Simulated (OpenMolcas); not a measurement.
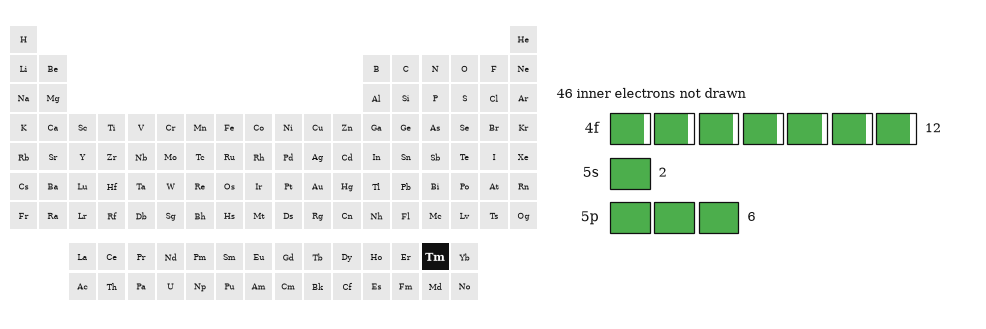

Left, the place of thulium in the periodic table; right, the outer shells of the leading configuration of the lowest level: a box for each of the 2l + 1 orbitals, shaded by the share of the shell that is filled, with the electron count at the right.

Multiconfigurational calculation for Tm³⁺ (part 1 of 2)

- system: Tm³⁺, among 8 point charges of −0.75 e at 2.72 Å, hexagonal bipyramid (D6h), axial distortion 1.15, whose field is part of the energies.
- method: state-averaged CASSCF, active space 12 electrons in the shell 4f, basis ANO-RCC-VDZP, DKH2 scalar Hamiltonian, spin-orbit coupling by RASSI with atomic mean-field integrals (OpenMolcas)

**The program's output (extracts)**
```
--- SEWARD ---
Basis set label: TM.ANO-RCC...7S6P4D2F1G.

      Electronic valence basis set:
      ------------------
      Associated Effective Charge  69.000000 au
      Associated Actual Charge     69.000000 au
      Nuclear Model: Point charge

      Shell  nPrim  nBasis  Cartesian Spherical Contaminant
         s      25       7        X
         p      22       6        X
         d      15       4                 X
         f      11       2                 X
         g       4       1                 X
                  Relativistic Douglas-Kroll-Hess integrals:
                    - DKH order of Hamiltonian: 2
                    - DKH order of Properties : 0
                  Atomic mean-field integrals
--- RASSCF ---
Wave function specifications:
      -----------------------------

      Number of closed shell electrons          54
      Number of electrons in active shells      12
      Max number of holes in RAS1 space          0
      Max nr of electrons in RAS3 space          0
      Number of inactive orbitals               27
      Number of active orbitals                  7
      Number of secondary orbitals              34
      Spin quantum number                      1.0
      State symmetry                             1
Orbital specifications:
      -----------------------

      Symmetry species                           1   2
                                                ag  au
      Frozen orbitals                            0   0
      Inactive orbitals                         15  12
      Active orbitals                            0   7
      RAS1 orbitals                              0   0
      RAS2 orbitals                              0   7
      RAS3 orbitals                              0   0
      Secondary orbitals                        21  13
      Deleted orbitals                           0   0
      Number of basis functions                 36  32
      Number of CSFs                            21
      Number of root(s) required                21
      Iter CI   SX   CI       RASSCF       Energy    max ROT     max BLB   max BLB  Level Ln srch  Step   QN
          iter iter root      energy       change     param      element    value   shift minimum  type update
 Nr of preliminary CI iterations:   1
      Total energies have been shifted. Add               -13000.00 au
        1   1    7    0  -556.55777276    0.00E+00  -6.50E-02   19  32 2  4.33E-01*  0.03   0.00    SX    NO
        2   1    8    0  -556.58500443   -2.72E-02*  7.30E-02   16  29 2 -4.36E-01*  0.00   0.00    SX    NO
        3   1    7    0  -556.55071438    3.43E-02*  7.52E-02   19  32 2  5.04E-01*  0.02   0.00    SX    NO
        4   1    8    0  -556.55458070   -3.87E-03*  7.86E-02   16  29 2 -4.75E-01*  0.00   0.00    SX    NO
        5   1    7    0  -556.52068713    3.39E-02*  2.45E-02   16  29 2  5.48E-01*  0.04   0.48    LS   YES
        6   1    7    0  -556.69269240   -1.72E-01*  2.96E-02   16  29 2  2.16E-01*  0.00   1.66    SX   YES
        7   1    8    0  -556.70433803   -1.16E-02*  2.49E-02   16  29 2 -1.68E-01*  0.00   0.55    SX   YES
        8   1    7    0  -556.70816453   -3.83E-03*  2.26E-02   16  29 2  1.55E-01*  0.00   0.53    SX   YES
        9   1    8    0  -556.71115251   -2.99E-03*  2.10E-02   16  29 2 -1.38E-01*  0.00   0.52    SX   YES
       10   1    7    0  -556.71227893   -1.13E-03*  2.00E-02   16  29 2  1.34E-01*  0.00   0.51    SX   YES
       11   1    8    0  -556.71362440   -1.35E-03*  1.93E-02   16  29 2 -1.25E-01*  0.00   0.51    SX   YES
       12   1    7    0  -556.71401874   -3.94E-04*  1.88E-02   16  29 2  1.24E-01*  0.00   0.51    SX   YES
       13   1    8    0  -556.71478955   -7.71E-04*  1.84E-02   16  29 2 -1.18E-01*  0.00   0.51    SX   YES
       14   1    7    0  -556.71489414   -1.05E-04*  1.81E-02   16  29 2  1.19E-01*  0.00   0.50    SX   YES
       15   1    8    0  -556.71540713   -5.13E-04*  1.79E-02   16  29 2 -1.15E-01*  0.00   0.51    SX   YES
       16   1    7    0  -556.71537398    3.31E-05*  1.28E-02   16  29 2  1.16E-01*  0.00   0.50    SX   YES
       17   1    7    0  -556.72309958   -7.73E-03*  3.85E-03   16  29 2 -4.97E-02*  0.00   0.70    QN   YES
       18   1    5    0  -556.72486892   -1.77E-03*  3.00E-05   12  25 2  1.74E-04*  0.00   1.00    QN   YES
       19   1    4    0  -556.72486896   -3.53E-08* -4.32E-06   12  25 2  2.29E-05   0.00   1.15    QN   YES
       20   1    2    0  -556.72486896   -6.42E-10  -2.55E-07    9  25 2 -5.51E-07   0.00   1.00    QN   YES
      Convergence after 20 iterations
       21   1    2    0  -556.72486896    1.82E-12  -2.55E-07   11  24 2 -7.93E-08   0.00   1.00    QN   YES
      Natural orbitals and occupation numbers for root  1
      sym 2:   1.496018   1.503991   1.999991   1.999991   2.000000   1.496018   1.503991
      Natural orbitals and occupation numbers for root  2
      sym 2:   1.496018   1.496018   2.000000   1.999991   1.999991   1.503991   1.503991
      Natural orbitals and occupation numbers for root  3
      sym 2:   1.515028   1.999691   1.485281   1.999691   1.485281   2.000000   1.515028
::    RASSCF root number  1 Total energy: -13556.76280033
::    RASSCF root number  2 Total energy: -13556.76280033
::    RASSCF root number  3 Total energy: -13556.76195144
::    RASSCF root number  4 Total energy: -13556.76195144
::    RASSCF root number  5 Total energy: -13556.76112267
::    RASSCF root number  6 Total energy: -13556.76103891
::    RASSCF root number  7 Total energy: -13556.76035969
::    RASSCF root number  8 Total energy: -13556.76035969
::    RASSCF root number  9 Total energy: -13556.75989163
::    RASSCF root number 10 Total energy: -13556.75989163
::    RASSCF root number 11 Total energy: -13556.75973005
::    RASSCF root number 12 Total energy: -13556.72540352
::    RASSCF root number 13 Total energy: -13556.72527042
::    RASSCF root number 14 Total energy: -13556.72527042
::    RASSCF root number 15 Total energy: -13556.72489187
::    RASSCF root number 16 Total energy: -13556.72489187
::    RASSCF root number 17 Total energy: -13556.72412205
::    RASSCF root number 18 Total energy: -13556.72408571
::    RASSCF root number 19 Total energy: -13556.59424794
::    RASSCF root number 20 Total energy: -13556.59108327
::    RASSCF root number 21 Total energy: -13556.59108327
--- RASSCF ---
Wave function specifications:
      -----------------------------

      Number of closed shell electrons          54
      Number of electrons in active shells      12
      Max number of holes in RAS1 space          0
      Max nr of electrons in RAS3 space          0
      Number of inactive orbitals               27
      Number of active orbitals                  7
      Number of secondary orbitals              34
      Spin quantum number                      0.0
      State symmetry                             1
Orbital specifications:
      -----------------------

      Symmetry species                           1   2
                                                ag  au
      Frozen orbitals                            0   0
      Inactive orbitals                         15  12
      Active orbitals                            0   7
      RAS1 orbitals                              0   0
      RAS2 orbitals                              0   7
      RAS3 orbitals                              0   0
      Secondary orbitals                        21  13
      Deleted orbitals                           0   0
      Number of basis functions                 36  32
      Number of CSFs                            28
      Number of root(s) required                28
      Iter CI   SX   CI       RASSCF       Energy    max ROT     max BLB   max BLB  Level Ln srch  Step   QN
          iter iter root      energy       change     param      element    value   shift minimum  type update
 Nr of preliminary CI iterations:   1
        1   1    0    0-13556.63987058    0.00E+00   0.00E+00   14  27 2 -6.66E-03*  0.00   0.00    SX    NO
      Natural orbitals and occupation numbers for root  1
      sym 2:   1.911282   1.911282   1.911282   1.177435   1.177435   1.911282   2.000000
      Natural orbitals and occupation numbers for root  2
      sym 2:   1.177713   1.911144   1.911144   1.177713   1.911144   1.911144   2.000000
      Natural orbitals and occupation numbers for root  3
      sym 2:   1.891884   1.613320   1.972232   1.999934   1.330051   1.623350   1.569229
::    RASSCF root number  1 Total energy: -13556.72029171
::    RASSCF root number  2 Total energy: -13556.72019640
::    RASSCF root number  3 Total energy: -13556.72010126
::    RASSCF root number  4 Total energy: -13556.72010126
::    RASSCF root number  5 Total energy: -13556.72000322
::    RASSCF root number  6 Total energy: -13556.72000322
::    RASSCF root number  7 Total energy: -13556.71971042
::    RASSCF root number  8 Total energy: -13556.71971042
::    RASSCF root number  9 Total energy: -13556.71957527
::    RASSCF root number 10 Total energy: -13556.63497126
::    RASSCF root number 11 Total energy: -13556.63402637
::    RASSCF root number 12 Total energy: -13556.63402637
::    RASSCF root number 13 Total energy: -13556.63230762
::    RASSCF root number 14 Total energy: -13556.63230762
::    RASSCF root number 15 Total energy: -13556.61020433
::    RASSCF root number 16 Total energy: -13556.61020406
::    RASSCF root number 17 Total energy: -13556.60813494
::    RASSCF root number 18 Total energy: -13556.60813494
::    RASSCF root number 19 Total energy: -13556.60663039
::    RASSCF root number 20 Total energy: -13556.60663039
::    RASSCF root number 21 Total energy: -13556.60558457
::    RASSCF root number 22 Total energy: -13556.60556646
::    RASSCF root number 23 Total energy: -13556.60488145
::    RASSCF root number 24 Total energy: -13556.60488145
::    RASSCF root number 25 Total energy: -13556.60448807
::    RASSCF root number 26 Total energy: -13556.60448807
::    RASSCF root number 27 Total energy: -13556.60436069
::    RASSCF root number 28 Total energy: -13556.38485394
```

(Continued in part 2.) Outcome of the run: converged.

The OpenMolcas run behind this took 11 s on one thread of Arm Neoverse V1. The command was `OMP_NUM_THREADS=1 MOLCAS_MEM=2252 MOLCAS_PROJECT=a pymolcas a.inp > a.log`. The host was shared, so the time is rough.
